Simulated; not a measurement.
Zr⁶⁺ (Z = 40, 34 electrons) in the configuration [Ne] 3s2 3p5 3d10 4s2 4p5 (high spin). The calculation used the in-house radial solver at this level: scalar-relativistic Kohn-Sham, LDA (Slater exchange, Perdew-Wang correlation), spin-polarised, spherical densities, finite nucleus.

```
Z 40
configuration [Ne] 3s2 3p5 3d10 4s2 4p5
relativity scalar-relativistic
functional lda,pw
spin polarised
nucleus finite rms 4.2694 fm
c 137.035999084
```

Wanted: the number of electrons inside radius r (solid) and the radial density 4πr²ρ (dashed).

The count levels off at 34 electrons. Half of them lie within 0.379 bohr, 90 % within 1.18 bohr and 99 % within 1.93 bohr. The radial density has minima at 0.0531 and 0.237 bohr, where the count stands at 2.1 and 11.1; these part the shells that the density resolves.

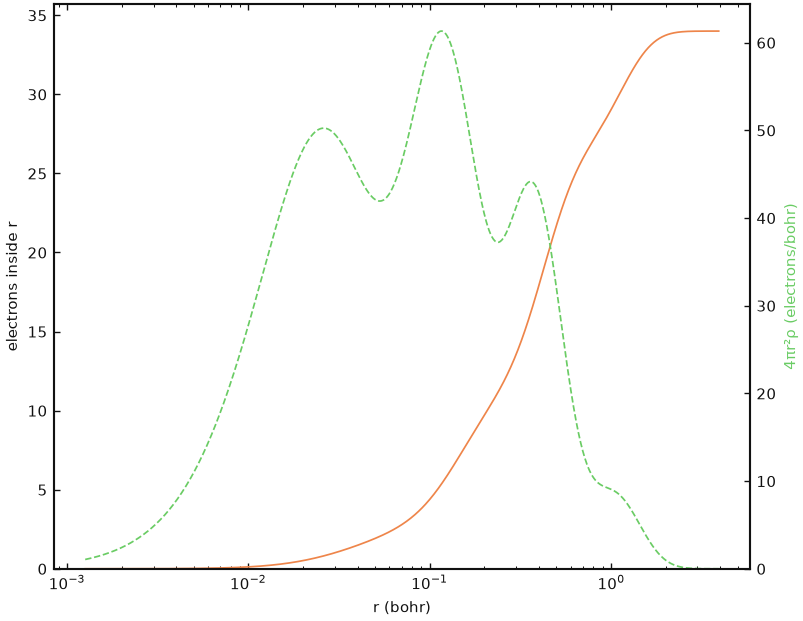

The run behind this took 0.21 s of wall time on one thread (processor not recorded).
